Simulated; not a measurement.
## Run report: C3H9BClNSi, molecular dynamics (part 1 of 3)

System: C3H9BClNSi, SMILES BN(CC=C)[SiH2]Cl.
Method: RKS PBE-d3bj/def2-SVP.

The geometry comes from this level: PBE0-D4/def2-TZVP. Figures and captions count atoms from 1; the log counts them from 0 in places.

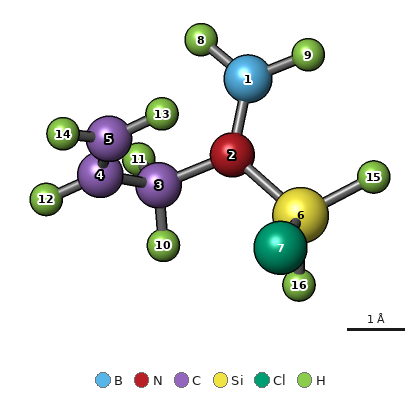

*The structure as given in the input (ball-and-stick view, seen at a tilt; atoms are numbered from 1 in the order of the input).*

## The input
```yaml
crystal:
  periodic: [false, false, false]
  atoms:
    - {symbol: B, position_ang: [-1.385876, -0.487622, 1.186089]}
    - {symbol: N, position_ang: [-0.362489, -0.680694, 0.246608]}
    - {symbol: C, position_ang: [1.009259, -0.287076, 0.556711]}
    - {symbol: C, position_ang: [1.320004, 1.157539, 0.321971]}
    - {symbol: C, position_ang: [0.471240, 2.089244, -0.080107]}
    - {symbol: Si, position_ang: [-0.686850, -1.429421, -1.285449]}
    - {symbol: Cl, position_ang: [-0.601230, -0.096407, -2.846718]}
    - {symbol: H, position_ang: [-1.112203, -0.044435, 2.264335]}
    - {symbol: H, position_ang: [-2.507962, -0.783123, 0.894381]}
    - {symbol: H, position_ang: [1.709412, -0.898335, -0.027654]}
    - {symbol: H, position_ang: [1.213281, -0.524091, 1.606959]}
    - {symbol: H, position_ang: [2.354488, 1.426265, 0.524735]}
    - {symbol: H, position_ang: [-0.565507, 1.864150, -0.300751]}
    - {symbol: H, position_ang: [0.792388, 3.115173, -0.211783]}
    - {symbol: H, position_ang: [-2.040648, -2.011288, -1.254190]}
    - {symbol: H, position_ang: [0.369892, -2.432579, -1.550937]}
basis:
  gaussian: {orbitals: def2-SVP}
hamiltonian: {xc: {name: PBE}, dispersion: d3bj}
md: {timestep: 1 fs, n_steps: 30, ensemble: nve, temperature: 700, initial_velocities: maxwell_boltzmann, seed: 445}
```

Hardware: 4 threads of Arm Neoverse V1, 23 GiB of memory available, shared host.

Command:
```bash
dft run in.yaml --threads 4 --pin off --events-out ev --progress --plain --max-ram 11315MiB
```

## Output
```
Functional definition: PBE
  name "PBE"
  cite "Perdew, Burke & Ernzerhof, Phys. Rev. Lett. 77, 3865 (1996) doi:10.1103/PhysRevLett.77.3865"
  parent pbe
  parameter kappa = 0.804
  parameter beta = 0.06672455060314922
  exchange = pbe_x(kappa = kappa, mu = beta*pi^2/3)
  correlation = pbe_c(beta = beta)
1713 factors; their error is unknown
mean field evaluation 1: about -25787.4649 eV, gradient 6.6e1 eV
mean field evaluation 2: about -25762.0611 eV, gradient 1.2e2 eV
mean field evaluation 4: about -25798.6651 eV, gradient 9.1e0 eV
mean field evaluation 8: about -25798.8670 eV, gradient 2.3e-1 eV
mean field evaluation 16: about -25798.7628 eV, gradient 3.3e-3 eV
mean field -25798.76282741 eV, -948.0870468778 hartree, gradient 6.2e-5 eV, S^2 0.000000; 0 other end points of the search recorded, 0 dependent functions left out
the calculation of the forces begins
reference -25798.76286948 eV, -948.0870484240 hartree; 35, 35 occupied and 116, 116 virtual orbitals, 1713 factors
md step     0: t =     0.00 fs  T =   700.0 K  F+E_penalty+E_count = -25799.22998942 eV  E_kin = 1.266748 eV  conserved = -25797.96324143 eV  (30 SCF iters)
these checks for a lower state are left out or cut short: starts, cluster_reference, orbital_swaps, neighbouring_geometries, increment
1713 factors; their error is unknown
mean field -25798.70750946 eV, -948.0850139808 hartree, gradient 9.2e-6 eV, S^2 0.000000; 0 other end points of the search recorded, 0 dependent functions left out
the calculation of the forces begins
reference -25798.70755133 eV, -948.0850155192 hartree; 35, 35 occupied and 116, 116 virtual orbitals, 1713 factors
md step     1: t =     1.00 fs  T =   670.5 K  F+E_penalty+E_count = -25799.17592110 eV  E_kin = 1.213439 eV  conserved = -25797.96248216 eV  (32 SCF iters, 3 dispersion substeps)
[... from here on the SCF iterations and repeated set-up lines of each step are left out, up to the last step ...]
md step     2: t =     2.00 fs  T =   591.0 K  F+E_penalty+E_count = -25799.02803698 eV  E_kin = 1.069584 eV  conserved = -25797.95845286 eV  (31 SCF iters, 3 dispersion substeps)
md step     3: t =     3.00 fs  T =   492.9 K  F+E_penalty+E_count = -25798.84682918 eV  E_kin = 0.891986 eV  conserved = -25797.95484349 eV  (31 SCF iters, 3 dispersion substeps)
md step     4: t =     4.00 fs  T =   406.8 K  F+E_penalty+E_count = -25798.68950914 eV  E_kin = 0.736218 eV  conserved = -25797.95329098 eV  (32 SCF iters, 3 dispersion substeps)
md step     5: t =     5.00 fs  T =   346.5 K  F+E_penalty+E_count = -25798.58104145 eV  E_kin = 0.626965 eV  conserved = -25797.95407618 eV  (32 SCF iters, 3 dispersion substeps)
md step     6: t =     6.00 fs  T =   306.1 K  F+E_penalty+E_count = -25798.50994846 eV  E_kin = 0.553862 eV  conserved = -25797.95608646 eV  (32 SCF iters, 3 dispersion substeps)
md step     7: t =     7.00 fs  T =   272.4 K  F+E_penalty+E_count = -25798.44909086 eV  E_kin = 0.493022 eV  conserved = -25797.95606855 eV  (32 SCF iters, 3 dispersion substeps)
md step     8: t =     8.00 fs  T =   249.2 K  F+E_penalty+E_count = -25798.40358701 eV  E_kin = 0.450980 eV  conserved = -25797.95260685 eV  (33 SCF iters, 3 dispersion substeps)
md step     9: t =     9.00 fs  T =   261.2 K  F+E_penalty+E_count = -25798.42404262 eV  E_kin = 0.472763 eV  conserved = -25797.95128007 eV  (32 SCF iters, 3 dispersion substeps)
md step    10: t =    10.00 fs  T =   316.0 K  F+E_penalty+E_count = -25798.52750899 eV  E_kin = 0.571776 eV  conserved = -25797.95573336 eV  (32 SCF iters, 3 dispersion substeps)
md step    11: t =    11.00 fs  T =   381.7 K  F+E_penalty+E_count = -25798.65052797 eV  E_kin = 0.690733 eV  conserved = -25797.95979509 eV  (32 SCF iters, 3 dispersion substeps)
md step    12: t =    12.00 fs  T =   426.6 K  F+E_penalty+E_count = -25798.73136660 eV  E_kin = 0.772080 eV  conserved = -25797.95928661 eV  (32 SCF iters, 3 dispersion substeps)
md step    13: t =    13.00 fs  T =   450.8 K  F+E_penalty+E_count = -25798.77268009 eV  E_kin = 0.815814 eV  conserved = -25797.95686624 eV  (32 SCF iters, 3 dispersion substeps)
md step    14: t =    14.00 fs  T =   471.9 K  F+E_penalty+E_count = -25798.80934522 eV  E_kin = 0.853910 eV  conserved = -25797.95543531 eV  (32 SCF iters, 3 dispersion substeps)
md step    15: t =    15.00 fs  T =   501.4 K  F+E_penalty+E_count = -25798.86339111 eV  E_kin = 0.907418 eV  conserved = -25797.95597356 eV  (32 SCF iters, 3 dispersion substeps)
md step    16: t =    16.00 fs  T =   534.7 K  F+E_penalty+E_count = -25798.92600349 eV  E_kin = 0.967599 eV  conserved = -25797.95840401 eV  (32 SCF iters, 3 dispersion substeps)
md step    17: t =    17.00 fs  T =   552.1 K  F+E_penalty+E_count = -25798.96005651 eV  E_kin = 0.999070 eV  conserved = -25797.96098635 eV  (32 SCF iters, 3 dispersion substeps)
md step    18: t =    18.00 fs  T =   535.5 K  F+E_penalty+E_count = -25798.92943721 eV  E_kin = 0.969044 eV  conserved = -25797.96039370 eV  (32 SCF iters, 3 dispersion substeps)
md step    19: t =    19.00 fs  T =   492.5 K  F+E_penalty+E_count = -25798.84717251 eV  E_kin = 0.891159 eV  conserved = -25797.95601322 eV  (32 SCF iters, 3 dispersion substeps)
md step    20: t =    20.00 fs  T =   456.2 K  F+E_penalty+E_count = -25798.77879833 eV  E_kin = 0.825622 eV  conserved = -25797.95317620 eV  (32 SCF iters, 3 dispersion substeps)
md step    21: t =    21.00 fs  T =   447.8 K  F+E_penalty+E_count = -25798.76577455 eV  E_kin = 0.810287 eV  conserved = -25797.95548780 eV  (32 SCF iters, 3 dispersion substeps)
md step    22: t =    22.00 fs  T =   450.8 K  F+E_penalty+E_count = -25798.77495232 eV  E_kin = 0.815738 eV  conserved = -25797.95921447 eV  (32 SCF iters, 3 dispersion substeps)
md step    23: t =    23.00 fs  T =   436.0 K  F+E_penalty+E_count = -25798.74915111 eV  E_kin = 0.788936 eV  conserved = -25797.96021505 eV  (33 SCF iters, 3 dispersion substeps)
md step    24: t =    24.00 fs  T =   393.4 K  F+E_penalty+E_count = -25798.67014755 eV  E_kin = 0.711885 eV  conserved = -25797.95826280 eV  (33 SCF iters, 3 dispersion substeps)
md step    25: t =    25.00 fs  T =   338.1 K  F+E_penalty+E_count = -25798.56683931 eV  E_kin = 0.611869 eV  conserved = -25797.95497001 eV  (33 SCF iters, 3 dispersion substeps)
md step    26: t =    26.00 fs  T =   296.8 K  F+E_penalty+E_count = -25798.48979734 eV  E_kin = 0.537124 eV  conserved = -25797.95267318 eV  (33 SCF iters, 3 dispersion substeps)
md step    27: t =    27.00 fs  T =   287.5 K  F+E_penalty+E_count = -25798.47372525 eV  E_kin = 0.520345 eV  conserved = -25797.95338020 eV  (33 SCF iters, 3 dispersion substeps)
md step    28: t =    28.00 fs  T =   305.0 K  F+E_penalty+E_count = -25798.50834745 eV  E_kin = 0.551981 eV  conserved = -25797.95636680 eV  (33 SCF iters, 3 dispersion substeps)
md step    29: t =    29.00 fs  T =   328.1 K  F+E_penalty+E_count = -25798.55168840 eV  E_kin = 0.593822 eV  conserved = -25797.95786642 eV  (32 SCF iters, 3 dispersion substeps)
these checks for a lower state are left out or cut short: starts, cluster_reference, orbital_swaps, neighbouring_geometries, increment
1713 factors; their error is unknown
mean field -25798.12896674 eV, -948.0637529277 hartree, gradient 1.2e-5 eV, S^2 0.000000; 0 other end points of the search recorded, 0 dependent functions left out
the calculation of the forces begins
reference -25798.12900924 eV, -948.0637544897 hartree; 35, 35 occupied and 116, 116 virtual orbitals, 1713 factors
1713 factors; their error is unknown
mean field evaluation 256: about -25787.8801 eV, gradient 6.2e1 eV
mean field -25798.12896674 eV, -948.0637529277 hartree, gradient 2.8e-5 eV, S^2 0.000000; 1 other end points of the search recorded, 0 dependent functions left out
the calculation of the forces begins
reference -25798.12900924 eV, -948.0637544897 hartree; 35, 35 occupied and 116, 116 virtual orbitals, 1713 factors
md step    30: t =    30.00 fs  T =   346.9 K  F+E_penalty+E_count = -25798.58392344 eV  E_kin = 0.627680 eV  conserved = -25797.95624366 eV  (33 SCF iters, 3 dispersion substeps)
```

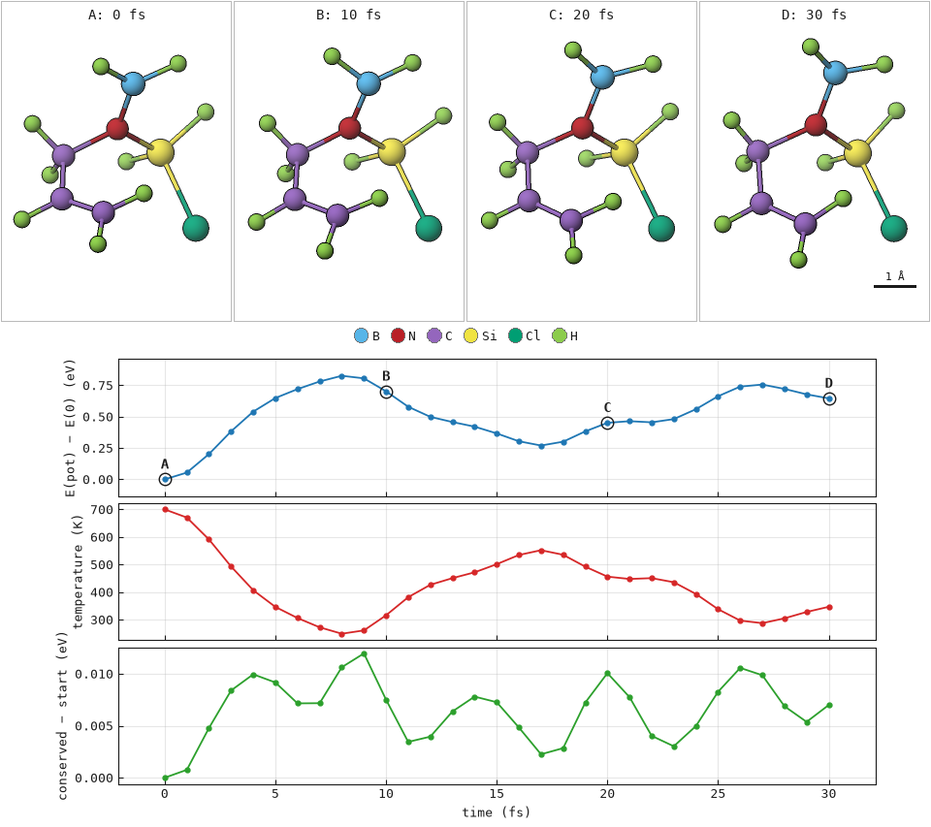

*Frames of the molecular dynamics (ball-and-stick, seen at a tilt) above the curves, on which the letters mark them.*

The trajectory kept here has 31 frames over 30 fs. The temperature starts at 700 K, ranges from 249 to 700 K and averages 419 K over the second half. The potential energy ends 0.646 eV above its first value. The conserved quantity stays within 0.012 eV. After an unweighted best fit of the last frame on the first, the root-mean-square displacement is 0.25 Å, and H8 has moved furthest (0.53 Å).

```
Total energy: -25798.58396595 eV, -948.0804738403 hartree
Atom 0 at    -1.542347    -0.796186     1.232266 Å, force     0.456875     1.644110    -0.394342 eV/Å
Atom 1 at    -0.422053    -0.654887     0.352356 Å, force     0.776974    -0.986838    -0.268799 eV/Å
Atom 2 at     1.028664    -0.281896     0.714822 Å, force    -2.135283     1.341911    -2.161179 eV/Å
Atom 3 at     1.369999     1.170834     0.205068 Å, force    -1.382408    -0.728049    -0.179995 eV/Å
Atom 4 at     0.575740     2.105348    -0.392870 Å, force     0.063786    -2.720489     1.377759 eV/Å
Atom 5 at    -0.652824    -1.429423    -1.281581 Å, force     0.229160     0.551695     0.730224 eV/Å
Atom 6 at    -0.611690     0.000613    -2.800919 Å, force    -0.146811    -0.225769     0.041785 eV/Å
Atom 7 at    -1.534558    -0.388953     2.388545 Å, force     0.334025    -0.405411    -0.020563 eV/Å
Atom 8 at    -2.612821    -0.935850     0.687042 Å, force    -0.185331    -0.563645     0.033107 eV/Å
Atom 9 at     1.668670    -1.057819     0.228251 Å, force     0.214663     0.352104     0.328798 eV/Å
Atom 10 at     1.097080    -0.304775     1.790667 Å, force     0.302413    -0.162563     1.018414 eV/Å
Atom 11 at     2.380231     1.440962     0.382365 Å, force     1.700360     0.261928     0.321096 eV/Å
Atom 12 at    -0.467743     1.746355    -0.499682 Å, force     0.016878     0.878595    -0.429196 eV/Å
Atom 13 at     1.003864     3.066076    -0.642718 Å, force    -0.181590     0.613567    -0.316679 eV/Å
Atom 14 at    -1.841725    -2.281822    -1.253714 Å, force    -0.837768     0.126629    -0.087037 eV/Å
Atom 15 at     0.373536    -2.445972    -1.583044 Å, force     0.774059     0.022227     0.006607 eV/Å
Dipole moment:     0.355361    -0.120028     0.091171 e Å
```

## Trajectory as extended XYZ (Å, eV, eV/Å), 29 of the 31 frames kept, from step=0 to step=30
```
16
Properties=species:S:1:pos:R:3:forces:R:3 step=0 time_fs=0.0 energy=-25799.22999 temperature=700.0
B    -1.3859   -0.4876    1.1861   -0.1088   0.0049   0.0342
N    -0.3625   -0.6807    0.2466    0.2235   0.1611   0.3762
C     1.0093   -0.2871    0.5567   -0.1655   0.1790  -0.1122
C     1.3200    1.1575    0.3220    0.2690  -0.6098   0.1727
C     0.4712    2.0892   -0.0801   -0.3423   0.4218  -0.1593
Si   -0.6868   -1.4294   -1.2854   -0.1779  -0.3617  -0.3723
Cl   -0.6012   -0.0964   -2.8467    0.0374   0.4136  -0.4241
H    -1.1122   -0.0444    2.2643    0.1035   0.1720   0.4213
H    -2.5080   -0.7831    0.8944   -0.4439  -0.1103  -0.1000
H     1.7094   -0.8983   -0.0277    0.3722  -0.3118  -0.2583
H     1.2133   -0.5241    1.6070    0.1333  -0.1323   0.5224
H     2.3545    1.4263    0.5247    0.5729   0.1356   0.1122
H    -0.5655    1.8641   -0.3008   -0.5875  -0.1330  -0.1384
H     0.7924    3.1152   -0.2118    0.1703   0.5879  -0.0790
H    -2.0406   -2.0113   -1.2542   -0.3014  -0.1618   0.0299
H     0.3699   -2.4326   -1.5509    0.2450  -0.2551  -0.0252
16
Properties=species:S:1:pos:R:3:forces:R:3 step=1 time_fs=1.0 energy=-25799.17592 temperature=670.5
B    -1.3876   -0.4900    1.1747   -0.0686  -0.2058   0.4513
N    -0.3630   -0.6854    0.2480    0.3286   0.4519   0.3110
C     1.0020   -0.2783    0.5575    0.1788  -0.4213   0.5515
C     1.3162    1.1581    0.3177    1.3616  -0.7534   0.4636
C     0.4723    2.0813   -0.0885    0.1514   1.2771  -0.2409
Si   -0.6849   -1.4282   -1.2790    0.1772  -0.4727  -0.6821
Cl   -0.6022   -0.0934   -2.8446    0.0689   0.3795  -0.3916
H    -1.1005   -0.1062    2.2769    0.0044   0.2533   0.3052
H    -2.4896   -0.8235    0.8781   -0.6614  -0.0469  -0.1124
H     1.6864   -0.9008   -0.0467    0.3707  -0.1623   0.0013
H     1.2009   -0.5193    1.6372    0.0711   0.0202  -0.3476
H     2.3793    1.4358    0.5155   -0.3291  -0.1358  -0.0379
H    -0.5546    1.8588   -0.3084   -0.9381  -0.0715  -0.2315
H     0.8585    3.0983   -0.2188   -0.2458   0.2570  -0.1029
H    -2.0466   -1.9704   -1.2605   -0.3963  -0.3113   0.0432
H     0.4042   -2.4290   -1.5377   -0.0733  -0.0579   0.0197
16
Properties=species:S:1:pos:R:3:forces:R:3 step=2 time_fs=2.0 energy=-25799.02804 temperature=591.0
B    -1.3894   -0.4925    1.1637   -0.1664  -0.4208   0.9441
N    -0.3633   -0.6898    0.2495    0.4343   0.7277   0.2464
C     0.9950   -0.2699    0.5588    0.5355  -1.0247   0.9595
C     1.3136    1.1580    0.3138    2.1379  -0.8617   0.6669
C     0.4735    2.0744   -0.0970    0.4358   2.0362  -0.3760
Si   -0.6829   -1.4270   -1.2728    0.4175  -0.6020  -0.9778
Cl   -0.6032   -0.0902   -2.8426    0.1008   0.3429  -0.3564
H    -1.0887   -0.1655    2.2924   -0.1245   0.3019   0.0673
H    -2.4776   -0.8643    0.8607   -0.7064   0.0554  -0.0818
H     1.6670   -0.9048   -0.0656    0.3124   0.0369   0.2976
H     1.1891   -0.5143    1.6641    0.0417   0.1272  -0.9979
H     2.4009    1.4440    0.5058   -0.9894  -0.3492  -0.1286
H    -0.5527    1.8528   -0.3183   -0.9480   0.0475  -0.2530
H     0.9222    3.0839   -0.2269   -0.7154  -0.1190  -0.1182
H    -2.0563   -1.9326   -1.2664   -0.3968  -0.4134   0.0537
H     0.4378   -2.4260   -1.5242   -0.3688   0.1151   0.0543
```
